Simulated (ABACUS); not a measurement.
## Band-structure run of Sn (part 1 of 2)

Sn (I4₁/amd, 2 atoms in the cell), computed with Kohn-Sham DFT of a periodic cell, r2SCAN, SG15 ONCV 1.2 PBE, no spin polarisation (ABACUS 3.10.1).

The structure derives from a Materials Project entry.

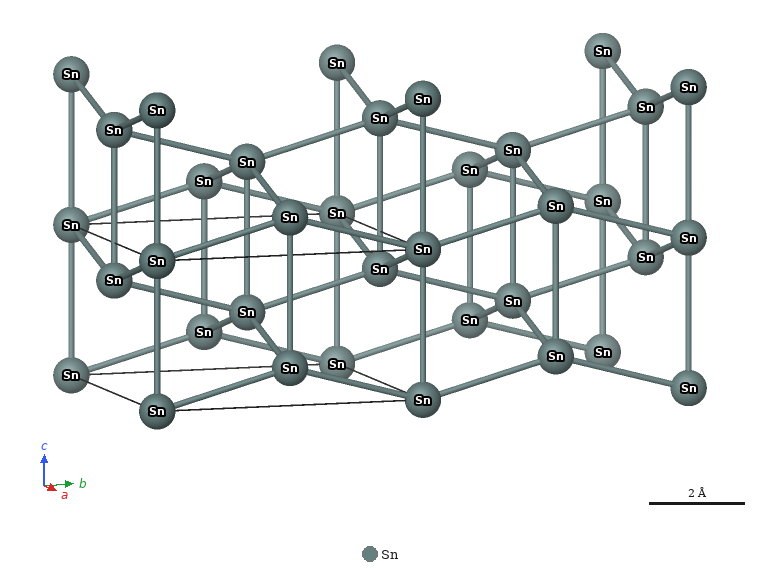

The structure as given in the input (ball-and-stick view of the cell 2 times as large as that of the calculation, set on its symmetry axes, repeated 1 × 2 × 2, seen slightly off an axis).

**Input**
```python
"""ABACUS run from a structure file: ASE reads it, the script writes STRU, KPT and INPUT."""
import re
import subprocess
import spglib
from ase import Atoms
from ase.io import read
from ase.units import Bohr

atoms = read("Sn.cif")
cell, frac, numbers = spglib.standardize_cell((atoms.cell[:], atoms.get_scaled_positions(), atoms.numbers), to_primitive=True, symprec=1e-4)
atoms = Atoms(numbers=numbers, cell=cell, scaled_positions=frac, pbc=True)  # the primitive cell
atoms = atoms[(-atoms.numbers).argsort(kind="stable")]  # ABACUS lists atoms element by element
pseudo = {'Sn': 'Sn_ONCV_PBE-1.2.upf'}
orbital = {}
magmoms = None
kmesh = [6, 6, 6]
params = {
    'suffix': 'Sn',
    'calculation': 'scf',
    'basis_type': 'pw',
    'pseudo_dir': './',
    'symmetry': 1,
    'dft_functional': 'MGGA_X_R2SCAN+MGGA_C_R2SCAN',
    'ecutwfc': 84,
    'pseudo_rcut': 10,
    'nspin': 1,
    'nbands': 24,
    'ks_solver': 'dav',
    'smearing_method': 'fd',
    'smearing_sigma': 0.00367493,
    'scf_thr': 1e-08,
    'scf_nmax': 100,
    'mixing_type': 'broyden',
    'mixing_beta': 0.7,
    'cal_force': 1,
    'cal_stress': 1,
    'mixing_tau': 1,
    'out_chg': 1,
    'kpar': 4,
}

symbols = atoms.get_chemical_symbols()
elements = list(dict.fromkeys(symbols))
lines = ["ATOMIC_SPECIES"] + [f"{e} {atoms.get_masses()[symbols.index(e)]:.4f} {pseudo[e]}" for e in elements]
if orbital:
    lines += ["", "NUMERICAL_ORBITAL"] + [orbital[e] for e in elements]
lines += ["", "LATTICE_CONSTANT", f"{1 / Bohr:.10f}", "", "LATTICE_VECTORS"]
lines += [" ".join(f"{x:.10f}" for x in v) for v in atoms.cell]
lines += ["", "ATOMIC_POSITIONS", "Direct"]
for e in elements:
    lines += ["", e, "0.0", str(symbols.count(e))]
    for i, p in enumerate(atoms.get_scaled_positions(wrap=False)):
        if symbols[i] == e:
            mag = "" if magmoms is None else " mag " + " ".join(str(x) for x in (magmoms[i] if isinstance(magmoms[i], list) else [magmoms[i]]))
            lines.append(" ".join(f"{x:.10f}" for x in p) + " 1 1 1" + mag)
open("STRU", "w").write("\n".join(lines) + "\n")
open("KPT", "w").write("K_POINTS\n0\nGamma\n%d %d %d 0 0 0\n" % tuple(kmesh))
open("INPUT", "w").write("INPUT_PARAMETERS\n" + "".join(f"{k:<20s}{v}\n" for k, v in params.items()))

done = subprocess.run(['mpirun', '-np', '4', 'abacus'])
if done.returncode:
    raise SystemExit(done.returncode)
log = open("OUT.Sn/running_scf.log").read()
print("final energy (eV):", re.findall(r"FINAL_ETOT_IS (\S+)", log))
```

**File Sn.cif**
```
data_Sn
_cell_length_a 5.88028091
_cell_length_b 5.88028091
_cell_length_c 3.19860398
_cell_angle_alpha 90.00000000
_cell_angle_beta 90.00000000
_cell_angle_gamma 90.00000000
_space_group_name_H-M_alt 'I4_1/amd'
_space_group_name_Hall 'I 4bw 2bw -1bw'
_space_group_IT_number 141
loop_
_space_group_symop_operation_xyz
'x,y,z'
'-y,x+1/2,z+1/4'
'-x+1/2,-y+1/2,z+1/2'
'y+1/2,-x,z+3/4'
'x,-y+1/2,-z+1/4'
'-y,-x,-z'
'-x+1/2,y,-z+3/4'
'y+1/2,x+1/2,-z+1/2'
'-x,-y+1/2,-z+1/4'
'y,-x,-z'
'x+1/2,y,-z+3/4'
'-y+1/2,x+1/2,-z+1/2'
'-x,y,z'
'y,x+1/2,z+1/4'
'x+1/2,-y+1/2,z+1/2'
'-y+1/2,-x,z+3/4'
'x+1/2,y+1/2,z+1/2'
'-y+1/2,x,z+3/4'
'-x,-y,z'
'y,-x+1/2,z+1/4'
'x+1/2,-y,-z+3/4'
'-y+1/2,-x+1/2,-z+1/2'
'-x,y+1/2,-z+1/4'
'y,x,-z'
'-x+1/2,-y,-z+3/4'
'y+1/2,-x+1/2,-z+1/2'
'x,y+1/2,-z+1/4'
'-y,x,-z'
'-x+1/2,y+1/2,z+1/2'
'y+1/2,x,z+3/4'
'x,-y,z'
'-y,-x+1/2,z+1/4'
loop_
_atom_site_label
_atom_site_type_symbol
_atom_site_symmetry_multiplicity
_atom_site_Wyckoff_symbol
_atom_site_fract_x
_atom_site_fract_y
_atom_site_fract_z
_atom_site_occupancy
Sn1 Sn 4 a 0.0000000000 0.0000000000 0.0000000000 1
```

**File INPUT**
```
INPUT_PARAMETERS
suffix              Sn
calculation         scf
basis_type          pw
pseudo_dir          ./
symmetry            1
dft_functional      MGGA_X_R2SCAN+MGGA_C_R2SCAN
ecutwfc             84
pseudo_rcut         10
nspin               1
nbands              24
ks_solver           dav
smearing_method     fd
smearing_sigma      0.00367493
scf_thr             1e-08
scf_nmax            100
mixing_type         broyden
mixing_beta         0.7
cal_force           1
cal_stress          1
mixing_tau          1
out_chg             1
kpar                4
```

**File STRU**
```
ATOMIC_SPECIES
Sn 118.7100 Sn_ONCV_PBE-1.2.upf

LATTICE_CONSTANT
1.8897261258

LATTICE_VECTORS
-2.9401404550 2.9401404550 1.5993019900
2.9401404550 -2.9401404550 1.5993019900
2.9401404550 2.9401404550 -1.5993019900

ATOMIC_POSITIONS
Direct

Sn
0.0
2
-0.0000000000 0.0000000000 0.0000000000 1 1 1
0.7500000000 0.2500000000 0.5000000000 1 1 1
```

**File KPT**
```
K_POINTS
0
Gamma
6 6 6 0 0 0
```

Command:
```bash
OMP_NUM_THREADS=1 python run_abacus.py > log
```

**The program's output**
```
ABACUS v3.10.1

               Atomic-orbital Based Ab-initio Computation at UStc

 ------------------------------------------------------------------------------------

 READING GENERAL INFORMATION
                           global_out_dir = OUT.Sn/
                           global_in_card = INPUT
                               pseudo_dir = ./
                              orbital_dir =
                                    DSIZE = 4
                                    GSIZE = 1

 READING UNITCELL INFORMATION
                                    ntype = 1
                  lattice constant (Bohr) = 1.88973
              lattice constant (Angstrom) = 1

 READING ATOM TYPE 1
                               atom label = Sn
                      L=0, number of zeta = 1
                      L=1, number of zeta = 1
                      L=2, number of zeta = 1
             number of atom for this type = 2

                        TOTAL ATOM NUMBER = 2
DIRECT COORDINATES
    atom                   x                   y                   z     mag                  vx                  vy                  vz
taud_Sn1            0.0000000000        0.0000000000        0.0000000000  0.0000        0.0000000000        0.0000000000        0.0000000000
taud_Sn2            0.7500000000        0.2500000000        0.5000000000  0.0000        0.0000000000        0.0000000000        0.0000000000

                          Volume (Bohr^3) = 373.184
                             Volume (A^3) = 55.3001

 Lattice vectors: (Cartesian coordinate: in unit of a_0)
             -2.94014            +2.94014             +1.5993
             +2.94014            -2.94014             +1.5993
             +2.94014            +2.94014             -1.5993
 Reciprocal vectors: (Cartesian coordinate: in unit of 2 pi/a_0)
                   +0            +0.17006           +0.312636
             +0.17006                  +0           +0.312636
             +0.17006            +0.17006                  +0
 The esolver type has been set to : ksdft_pw

                PAO radial cut off (Bohr) = 10

 Read in pseudopotential file is Sn_ONCV_PBE-1.2.upf
                     pseudopotential type = NC
          exchange-correlation functional = PBE
                 nonlocal core correction = 0
                        valence electrons = 14
                                     lmax = 2
                           number of zeta = 0
                     number of projectors = 6
                           L of projector = 0
                           L of projector = 0
                           L of projector = 1
                           L of projector = 1
                           L of projector = 2
                           L of projector = 2
 XC functional updated to : MGGA_X_R2SCAN+MGGA_C_R2SCAN
          exchange-correlation functional = MGGA_X_R2SCAN+MGGA_C_R2SCAN
     initial pseudo atomic orbital number = 0

 SETUP THE ELECTRONS NUMBER
            electron number of element Sn = 14
      total electron number of element Sn = 28
            AUTOSET number of electrons:  = 28
                           occupied bands = 14
                                   NBANDS = 24
                                   NLOCAL = 18

%%%%%%%%%%%%%%%%%%%%%%%%%%%%%%%%%%%%%%%%%%%%%%%%%%%%%%%%%%%%%%%%%%%%%%%%%%%%%%%%%%%%%%%%%%%%%%%%%%%%%%%%%%
 Warning: the number of valence electrons in pseudopotential > 4 for Sn: [Kr] 4d10 5s2 5p2
 Pseudopotentials with additional electrons can yield (more) accurate outcomes, but may be less efficient.
 If you're confident that your chosen pseudopotential is appropriate, you can safely ignore this warning.
%%%%%%%%%%%%%%%%%%%%%%%%%%%%%%%%%%%%%%%%%%%%%%%%%%%%%%%%%%%%%%%%%%%%%%%%%%%%%%%%%%%%%%%%%%%%%%%%%%%%%%%%%%

 SETUP THE PLANE WAVE BASIS
 energy cutoff for charge/potential (unit:Ry) = 336
            fft grid for charge/potential = [ 50, 50, 50 ]
                        fft grid division = [ 1, 1, 1 ]
        big fft grid for charge/potential = [ 50, 50, 50 ]
                                     nbxx = 125000
                                     nrxx = 125000

 SETUP PLANE WAVES FOR CHARGE/POTENTIAL
                    number of plane waves = 38833
                         number of sticks = 1265

 PARALLEL PW FOR CHARGE/POTENTIAL
     PROC   COLUMNS(POT)             PW
        1           1265          38833
 --------------- sum -------------------
        1           1265          38833
                            number of |g| = 2190
                                  max |g| = 30.3784
                                  min |g| = 0

----------- Double Check Mixing Parameters Begin ------------
mixing_type: broyden
mixing_beta: 0.7
mixing_gg0: 1
mixing_gg0_min: 0.1
mixing_ndim: 8
----------- Double Check Mixing Parameters End ------------

 LATTICE VECTORS: (CARTESIAN COORDINATE: IN UNIT OF A0)
             -2.94014            +2.94014             +1.5993
             +2.94014            -2.94014             +1.5993
             +2.94014            +2.94014             -1.5993
                       right hand lattice = 1
                                   NORM_A = 4.45495
                                   NORM_B = 4.45495
                                   NORM_C = 4.45495
                           ALPHA (DEGREE) = 97.4047
                           BETA  (DEGREE) = 97.4047
                           GAMMA (DEGREE) = 137.923

 The lattice vectors have been changed (STRU_SIMPLE.cif)

(for optimal symmetric configuration:)
                             BRAVAIS TYPE = 6
                     BRAVAIS LATTICE NAME = 06. Tetrogonal I (body-centered)
                                    ibrav = 6
                                    IBRAV = 6
                                  BRAVAIS = BODY CENTERED TETROGONAL CELL
                       LATTICE CONSTANT A = 5.88028
                                C/A RATIO = 0.543954
Original cell was already a primitive cell.
                        ROTATION MATRICES = 16
              PURE POINT GROUP OPERATIONS = 8
                   SPACE GROUP OPERATIONS = 16
                                       C2 = 3
                                       C3 = 0
                                       C4 = 0
                                       C6 = 0
                                       S1 = 2
                                       S3 = 0
                                       S4 = 2
                                       S6 = 0
                              POINT GROUP = D_2d
               POINT GROUP IN SPACE GROUP = D_4h

 SETUP K-POINTS
                                    nspin = 1
                   Input type of k points = Monkhorst-Pack(Gamma)
                                   nkstot = 216
                       right hand lattice = 1
(for reciprocal lattice: )
                             BRAVAIS TYPE = 6
                     BRAVAIS LATTICE NAME = 06. Tetrogonal I (body-centered)
                                    ibrav = 6
                       right hand lattice = 1
(for k-lattice: )
                             BRAVAIS TYPE = 6
                     BRAVAIS LATTICE NAME = 06. Tetrogonal I (body-centered)
                                    ibrav = 6
                       right hand lattice = 1
                        ROTATION MATRICES = 16
                               nkstot_ibz = 30
K-POINTS REDUCTION ACCORDING TO SYMMETRY
     IBZ    DIRECT_X    DIRECT_Y    DIRECT_Z  WEIGHT  ibz2bz
       1  0.00000000  0.00000000  0.00000000  0.0046       0
       2 -0.16666667  0.00000000  0.16666667  0.0370       1
       3 -0.33333333  0.00000000  0.33333333  0.0370       2
       4  0.50000000  0.00000000  0.50000000  0.0185       3
       5 -0.16666667 -0.16666667  0.33333333  0.0370       7
       6  0.33333333  0.16666667  0.50000000  0.0741       8
       7  0.50000000  0.16666667  0.33333333  0.0741       9
       8 -0.33333333  0.16666667  0.16666667  0.0741      10
       9 -0.16666667  0.16666667  0.00000000  0.0185      11
      10  0.33333333  0.33333333  0.33333333  0.0370      14
      11  0.50000000  0.33333333  0.16666667  0.0741      15
      12 -0.33333333  0.33333333  0.00000000  0.0185      16
      13  0.50000000  0.50000000  0.00000000  0.0093      21
      14  0.50000000  0.16666667  0.16666667  0.0370      43
      15  0.33333333  0.16666667  0.33333333  0.0370      44
      16 -0.16666667  0.16666667  0.16666667  0.0185      47
      17  0.33333333  0.33333333  0.16666667  0.0185      50
      18 -0.33333333  0.33333333  0.16666667  0.0370      52
      19 -0.33333333  0.16666667  0.33333333  0.0370      53
      20  0.50000000  0.50000000  0.16666667  0.0185      57
      21  0.50000000  0.33333333  0.33333333  0.0741      58
      22  0.50000000  0.16666667  0.50000000  0.0370      59
      23  0.33333333  0.33333333  0.50000000  0.0370      64
      24  0.33333333  0.16666667 -0.33333333  0.0370      65
      25  0.16666667  0.16666667 -0.16666667  0.0093      71
      26 -0.33333333  0.33333333  0.33333333  0.0185      88
      27  0.50000000  0.50000000  0.33333333  0.0185      93
      28  0.50000000  0.33333333  0.50000000  0.0370      94
      29  0.33333333  0.33333333 -0.33333333  0.0093     100
      30  0.50000000  0.50000000  0.50000000  0.0046     129
```
